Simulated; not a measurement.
# The cluster Li6H5 (doublet): one molecule under many settings

How do the results and run time of the cluster Li6H5 (doublet) respond when the settings are drawn wide?

The runs use an electronic-structure code, Gaussian basis; the settings change from run to run.

### Step 1. The relaxed structure

The geometry comes from an earlier relaxation with r2SCAN-D4 in a triple-zeta def2 set; it is a stationary point, not always the lowest conformer.

11 atoms, charge 0, spin multiplicity 2.

Atoms are counted from 1 here; the program's logs count them from 0.

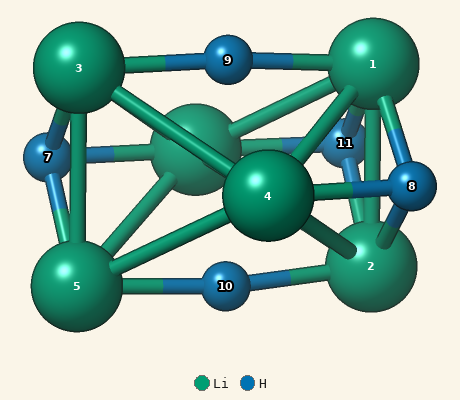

The structure; lithium teal, hydrogen blue; atoms are numbered from 1 in the order of the file.

### Step 2. wB97/def2-mTZVPP

Options: atoms shaken by 0.08 Å, a grid of angular degree 47, the search for lower states set to light.

The input, in.yaml:

```yaml
crystal:
  periodic: [false, false, false]
  atoms:
    - {symbol: Li, position_ang: [-1.498380, -0.754980, 1.166283]}
    - {symbol: Li, position_ang: [-1.552753, 1.372299, -0.469396]}
    - {symbol: Li, position_ang: [1.964410, -1.428087, 0.565568]}
    - {symbol: Li, position_ang: [0.400881, 0.907524, 1.257104]}
    - {symbol: Li, position_ang: [2.015416, 0.687459, -1.226843]}
    - {symbol: Li, position_ang: [-0.020601, -0.703343, -0.980293]}
    - {symbol: H, position_ang: [1.688492, -1.034299, -1.330397]}
    - {symbol: H, position_ang: [-1.391838, 1.180122, 1.369608]}
    - {symbol: H, position_ang: [0.167584, -1.058216, 0.993948]}
    - {symbol: H, position_ang: [0.113492, 1.171996, -0.749026]}
    - {symbol: H, position_ang: [-1.897020, -0.459502, -0.701821]}
basis:
  gaussian: {orbitals: def2-mTZVPP, final_grid: {core_spheres: 20, valence_spheres: 16, degree: 47}}
magnetization: {spin_polarized: true, initial_magnetization: 1}
hamiltonian: {xc: {name: wB97}}
scf: {lower_state_search: light}
output: {forces: true}
```

The run is started by

```sh
$ dft run in.yaml --threads 4 --pin off --events-out ev --progress --plain --max-ram 3916MiB
```

Output (excerpt; [...] marks lines left out):

```text
Functional definition: wB97
  name "wB97"
  cite "Chai & Head-Gordon, J. Chem. Phys. 128, 084106 (2008) doi:10.1063/1.2834918"
  cite "Becke, J. Chem. Phys. 107, 8554 (1997) doi:10.1063/1.475007"
[...]
  # The coefficients of nought are those of the uniform gas.
[...]
      + integral(e_c_pw_opposite_spin*poly(b97_u_opposite, 1, cos1, cos2, cos3, cos4))
1088 factors; their error is unknown
513 factors; integrals over basis functions are off by at most 4.1e-5 eV
[...]
mean field -1309.59799695 eV, -48.1268387105 hartree, gradient 4.3e-5 eV, S^2 0.750380; 2 other end points of the search recorded, 0 dependent functions left out
[...]
reference -1309.59799093 eV, -48.1268384891 hartree; 12, 11 occupied and 79, 80 virtual orbitals, 1088 factors
Total energy: -1309.59799093 eV, -48.1268384891 hartree
Atom 0 at    -1.498380    -0.754980     1.166283 Å, force    -0.492033     0.427810    -0.358717 eV/Å
Atom 1 at    -1.552753     1.372299    -0.469396 Å, force    -0.259997    -0.380013     0.297942 eV/Å
Atom 2 at     1.964410    -1.428087     0.565568 Å, force    -0.157694     0.249846    -0.214235 eV/Å
Atom 3 at     0.400881     0.907524     1.257104 Å, force     0.047961     0.094323    -0.174381 eV/Å
Atom 4 at     2.015416     0.687459    -1.226843 Å, force    -0.139257     0.196571     0.243922 eV/Å
Atom 5 at    -0.020601    -0.703343    -0.980293 Å, force    -0.570406    -0.085670     0.010590 eV/Å
Atom 6 at     1.688492    -1.034299    -1.330397 Å, force     0.097727    -0.177143     0.151249 eV/Å
Atom 7 at    -1.391838     1.180122     1.369608 Å, force     0.012544    -0.164968     0.140077 eV/Å
Atom 8 at     0.167584    -1.058216     0.993948 Å, force     0.506230    -0.088638    -0.012259 eV/Å
Atom 9 at     0.113492     1.171996    -0.749026 Å, force     0.891281     0.026942    -0.182133 eV/Å
Atom 10 at    -1.897020    -0.459502    -0.701821 Å, force     0.063642    -0.099060     0.097943 eV/Å
Dipole moment:    -0.082567    -0.095397    -0.088463 e Å
```

It took 7 s on 4 threads of Arm Neoverse V2, shared host.

Largest force 0.910 eV/Å, dipole 0.74 D, ⟨S²⟩ 0.750.

### Step 3. r2SCAN0/def2-SVP

The input, in.yaml:

```yaml
crystal:
  periodic: [false, false, false]
  atoms:
    - {symbol: Li, position_ang: [-1.600402, -0.611517, 1.120899]}
    - {symbol: Li, position_ang: [-1.516129, 1.308711, -0.428039]}
    - {symbol: Li, position_ang: [1.904568, -1.364705, 0.535895]}
    - {symbol: Li, position_ang: [0.448873, 0.952251, 1.204544]}
    - {symbol: Li, position_ang: [1.996141, 0.706932, -1.130041]}
    - {symbol: Li, position_ang: [-0.119163, -0.789317, -0.985643]}
    - {symbol: H, position_ang: [1.690069, -1.071687, -1.235807]}
    - {symbol: H, position_ang: [-1.363947, 1.169360, 1.373282]}
    - {symbol: H, position_ang: [0.185939, -0.996477, 0.973322]}
    - {symbol: H, position_ang: [0.280528, 1.151609, -0.758198]}
    - {symbol: H, position_ang: [-1.906488, -0.455159, -0.670213]}
basis:
  gaussian: {orbitals: def2-SVP}
magnetization: {spin_polarized: true, initial_magnetization: 1}
hamiltonian: {xc: {name: r2SCAN0}}
scf: {omitted_lower_state_checks: [starts]}
```

Same command.

Output (excerpt; [...] marks lines left out):

```text
Functional definition: r2SCAN0
  name "r2SCAN0"
  cite "Bursch, Neugebauer, Ehlert & Grimme, J. Chem. Phys. 156, 134105 (2022) doi:10.1063/5.0086040"
  cite "Furness, Kaplan, Ning, Perdew & Sun, J. Phys. Chem. Lett. 11, 8208 (2020) doi:10.1021/acs.jpclett.0c02405"
  cite "Furness, Kaplan, Ning, Perdew & Sun, J. Phys. Chem. Lett. 11, 9248 (2020) doi:10.1021/acs.jpclett.0c03077"
  parent r2scan
[...]
1029 factors; integrals over basis functions are off by at most 6.9e-4 eV
[...]
mean field -1309.15744150 eV, -48.1106485964 hartree, gradient 7.8e-5 eV, S^2 0.750637; 0 other end points of the search recorded, 0 dependent functions left out
reference -1309.15749110 eV, -48.1106504192 hartree; 12, 11 occupied and 67, 68 virtual orbitals, 1029 factors
Total energy: -1309.15749110 eV, -48.1106504192 hartree
Checks for a lower state left out: starts
```

Wall time 3.3 s (4 threads of Arm Neoverse V2, shared host).

⟨S²⟩ 0.751.

### Step 4. B97/6-31G

Options: coordinates scaled by 1.25, a grid of angular degree 11, the search for lower states set to off.

The input, in.yaml:

```yaml
crystal:
  periodic: [false, false, false]
  atoms:
    - {symbol: Li, position_ang: [-2.000503, -0.764397, 1.401124]}
    - {symbol: Li, position_ang: [-1.895161, 1.635889, -0.535049]}
    - {symbol: Li, position_ang: [2.380709, -1.705881, 0.669869]}
    - {symbol: Li, position_ang: [0.561091, 1.190314, 1.505680]}
    - {symbol: Li, position_ang: [2.495177, 0.883664, -1.412551]}
    - {symbol: Li, position_ang: [-0.148953, -0.986646, -1.232054]}
    - {symbol: H, position_ang: [2.112587, -1.339609, -1.544758]}
    - {symbol: H, position_ang: [-1.704934, 1.461700, 1.716602]}
    - {symbol: H, position_ang: [0.232424, -1.245597, 1.216652]}
    - {symbol: H, position_ang: [0.350661, 1.439512, -0.947747]}
    - {symbol: H, position_ang: [-2.383110, -0.568949, -0.837767]}
basis:
  gaussian: {orbitals: 6-31G, final_grid: {core_spheres: 5, valence_spheres: 4, degree: 11}}
magnetization: {spin_polarized: true, initial_magnetization: 1}
hamiltonian: {xc: {name: B97}}
scf: {lower_state_search: off}
output: {forces: true}
```

Same command.

Output (excerpt; [...] marks lines left out):

```text
Functional definition: B97
  name "B97"
  cite "Becke, J. Chem. Phys. 107, 8554 (1997) doi:10.1063/1.475007"
[...]
      + integral(e_c_pw_opposite_spin*poly(b97_u_opposite, cos0, cos1, cos2))
[...]
916 factors; integrals over basis functions are off by at most 7.3e-5 eV
[...]
mean field -1308.51859029 eV, -48.0871712474 hartree, gradient 5.5e-6 eV, S^2 0.750211; 0 other end points of the search recorded, 0 dependent functions left out
[...]
reference -1308.51864093 eV, -48.0871731085 hartree; 12, 11 occupied and 52, 53 virtual orbitals, 916 factors
Total energy: -1308.51864093 eV, -48.0871731085 hartree
Atom 0 at    -2.000503    -0.764397     1.401124 Å, force     0.650485     0.656574    -0.671444 eV/Å
Atom 1 at    -1.895161     1.635889    -0.535049 Å, force     0.585655    -0.825190     0.523940 eV/Å
Atom 2 at     2.380709    -1.705881     0.669869 Å, force    -0.680471     0.581299    -0.518708 eV/Å
Atom 3 at     0.561091     1.190314     1.505680 Å, force    -0.517675    -0.378503    -0.501350 eV/Å
Atom 4 at     2.495177     0.883664    -1.412551 Å, force    -0.731988    -0.589433     0.422248 eV/Å
Atom 5 at    -0.148953    -0.986646    -1.232054 Å, force     0.117483     0.431119     0.547825 eV/Å
Atom 6 at     2.112587    -1.339609    -1.544758 Å, force    -0.354349     0.398065     0.475396 eV/Å
Atom 7 at    -1.704934     1.461700     1.716602 Å, force     0.316703    -0.439485    -0.522200 eV/Å
Atom 8 at     0.232424    -1.245597     1.216652 Å, force     0.007281     0.156712    -0.220638 eV/Å
Atom 9 at     0.350661     1.439512    -0.947747 Å, force    -0.007984    -0.249701     0.110806 eV/Å
Atom 10 at    -2.383110    -0.568949    -0.837767 Å, force     0.614860     0.258544     0.354124 eV/Å
Dipole moment:    -0.275361    -0.058866    -0.080920 e Å
Checks for a lower state left out: stability, starts, cluster_reference, orbital_swaps, neighbouring_geometries, increment
```

Wall time 0.65 s (4 threads of Arm Neoverse V2, shared host).

Largest force 1.142 eV/Å, dipole 1.41 D, ⟨S²⟩ 0.750.

### Step 5. PBE0/def2-SVPD

Set apart from the defaults: atoms shaken by 0.03 Å.

The input, in.yaml:

```yaml
crystal:
  periodic: [false, false, false]
  atoms:
    - {symbol: Li, position_ang: [-1.602499, -0.628488, 1.130272]}
    - {symbol: Li, position_ang: [-1.455495, 1.299100, -0.394093]}
    - {symbol: Li, position_ang: [1.947899, -1.343950, 0.581592]}
    - {symbol: Li, position_ang: [0.440211, 0.961554, 1.207503]}
    - {symbol: Li, position_ang: [2.056868, 0.669718, -1.122906]}
    - {symbol: Li, position_ang: [-0.103279, -0.810406, -0.990388]}
    - {symbol: H, position_ang: [1.686137, -1.119981, -1.199579]}
    - {symbol: H, position_ang: [-1.366987, 1.132108, 1.385672]}
    - {symbol: H, position_ang: [0.137397, -1.003913, 1.012747]}
    - {symbol: H, position_ang: [0.208792, 1.200418, -0.742891]}
    - {symbol: H, position_ang: [-1.915022, -0.479102, -0.668166]}
basis:
  gaussian: {orbitals: def2-SVPD}
magnetization: {spin_polarized: true, initial_magnetization: 1}
hamiltonian: {xc: {name: PBE0}}
scf: {omitted_lower_state_checks: [starts]}
```

Launched as before.

Output (excerpt; [...] marks lines left out):

```text
Functional definition: PBE0
  name "PBE0"
  cite "Adamo & Barone, J. Chem. Phys. 110, 6158 (1999) doi:10.1063/1.478522"
  cite "Perdew, Burke & Ernzerhof, Phys. Rev. Lett. 77, 3865 (1996) doi:10.1103/PhysRevLett.77.3865"
  parent pbe
[...]
1214 factors; their error is unknown
[...]
mean field -1306.92579239 eV, -48.0286370041 hartree, gradient 2.1e-5 eV, S^2 0.750552; 0 other end points of the search recorded, 0 dependent functions left out
reference -1306.92584887 eV, -48.0286390800 hartree; 12, 11 occupied and 100, 101 virtual orbitals, 1214 factors
Total energy: -1306.92584887 eV, -48.0286390800 hartree
Checks for a lower state left out: starts
```

It took 1.9 s on 4 threads of Arm Neoverse V2, shared host.

⟨S²⟩ 0.751.

### Step 6. All runs side by side

| level | charge | multiplicity | geometry | functions | energy (eV) | time |
| --- | --- | --- | --- | --- | --- | --- |
| wB97/def2-mTZVPP | 0 | 2 | shaken | 91 | -1309.598 | 7 s |
| r2SCAN0/def2-SVP | 0 | 2 | relaxed | 79 | -1309.157 | 3.3 s |
| B97/6-31G | 0 | 2 | scaled | 64 | -1308.519 | 0.65 s |
| PBE0/def2-SVPD | 0 | 2 | shaken | 112 | -1306.926 | 1.9 s |

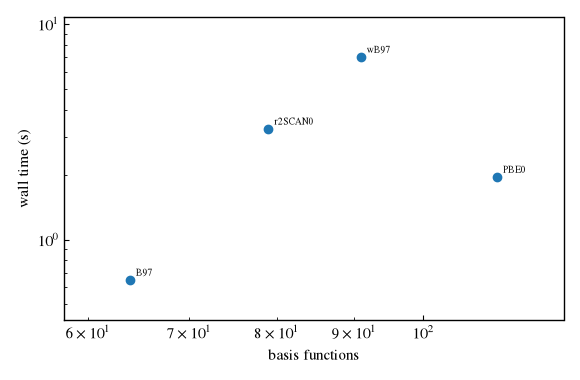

Wall time against the number of basis functions (shared host).

### Step 7. Results

```
quantity                  value
    runs                      4
quickest      B97/6-31G, 0.65 s
 slowest  wB97/def2-mTZVPP, 7 s
```

In words: The runs differ in state or geometry as well as level, so their energies can't be set against each other. Run time spans a factor of 11, from B97/6-31G to wB97/def2-mTZVPP. The jobs differ in tasks and options as well as level.
